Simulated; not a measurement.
# Single-point calculation, with input and output: Si₂H₄Cl (charge +1)

System: Si₂H₄Cl, charge +1.
Method: RKS PBE0-D4/def2-TZVPP.

The geometry is a minimum found at another level. The geometry comes from this level: PBE0-D4/def2-TZVP.

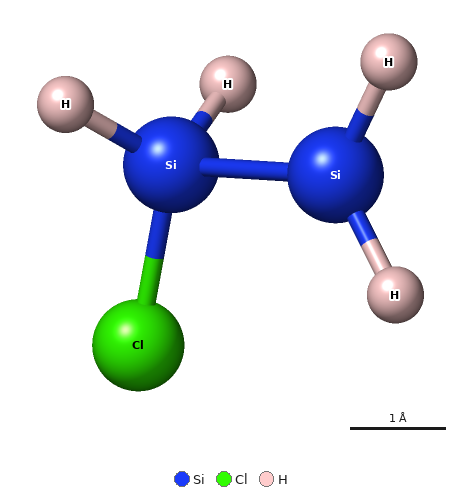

*The structure as given in the input (ball-and-stick view, seen at a tilt).*

Bond lengths as drawn: Cl–Si 2.01 Å, H–Si 1.48 Å and Si–Si 2.38 Å.

## The input
```yaml
crystal:
  periodic: [false, false, false]
  atoms:
    - {symbol: Si, position_ang: [-1.071842, 0.209472, -0.707375]}
    - {symbol: Si, position_ang: [0.920619, -0.056114, 0.570400]}
    - {symbol: Cl, position_ang: [0.945031, -1.977320, 1.160788]}
    - {symbol: H, position_ang: [-2.039017, -0.883078, -0.959089]}
    - {symbol: H, position_ang: [-1.479532, 1.487191, -1.337978]}
    - {symbol: H, position_ang: [0.741476, 0.919147, 1.668592]}
    - {symbol: H, position_ang: [1.983265, 0.300702, -0.395338]}
basis:
  gaussian: {orbitals: def2-TZVPP}
total_charge: 1
hamiltonian: {xc: pbe0, dispersion: d4}
output: {orbitals: {seedname: orbitals}}
```

Launch command:
```bash
dft run in.yaml --threads 2 --pin off --events-out ev --progress --plain --max-ram 4352MiB
```

## Output
```
Functional definition: PBE0
  name "PBE0"
  cite "Adamo & Barone, J. Chem. Phys. 110, 6158 (1999) doi:10.1063/1.478522"
  cite "Perdew, Burke & Ernzerhof, Phys. Rev. Lett. 77, 3865 (1996) doi:10.1103/PhysRevLett.77.3865"
  parent pbe
  parameter a = 0.25
  parameter kappa = 0.804
  parameter beta = 0.06672455060314922
  exchange = (1 - a)*pbe_x(kappa = kappa, mu = beta*pi^2/3) + a*exact_x
  correlation = pbe_c(beta = beta)
1143 factors; their error is unknown
mean field evaluation 1: about -28323.1235 eV, gradient 2.7e1 eV
mean field evaluation 2: about -28323.5550 eV, gradient 2.6e1 eV
mean field evaluation 4: about -28325.0381 eV, gradient 1.4e0 eV
mean field evaluation 8: about -28325.1043 eV, gradient 1.6e-1 eV
mean field -28325.10434729 eV, -1040.9283853175 hartree, gradient 7.3e-5 eV, S^2 0.000000; 0 other end points of the search recorded, 0 dependent functions left out
reference -28325.10438140 eV, -1040.9283865710 hartree; 24, 24 occupied and 158, 158 virtual orbitals, 1143 factors
Total energy: -28325.22831246 eV, -1040.9329409536 hartree
```

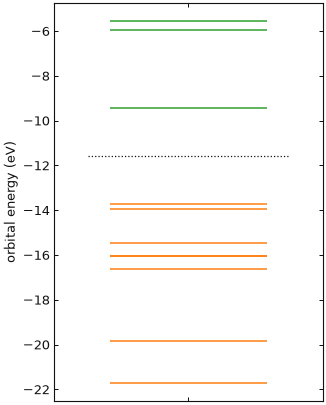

*Orbital energies near the frontier; the dotted line parts filled from empty levels, and levels within 0.02 eV of each other stand side by side.*

Highest filled −13.74 eV, lowest empty −9.45 eV, 4.29 eV apart.

## Summary

| quantity | value |
| --- | --- |
| outcome | converged |
| total energy | −28325.2283 eV |
| mean-field energy | −28325.1044 eV |
| dispersion energy | −0.1239 eV |
| SCF solution under orbital rotations | stable |
| HOMO | −13.74 eV |
| LUMO | −9.45 eV |
| hardware | 2 threads of Arm Neoverse N1, 23 GiB of memory available, shared host |
| wall time | 3.9 s (CPU time 7.5 s) |
| peak memory | 0.37 GiB |
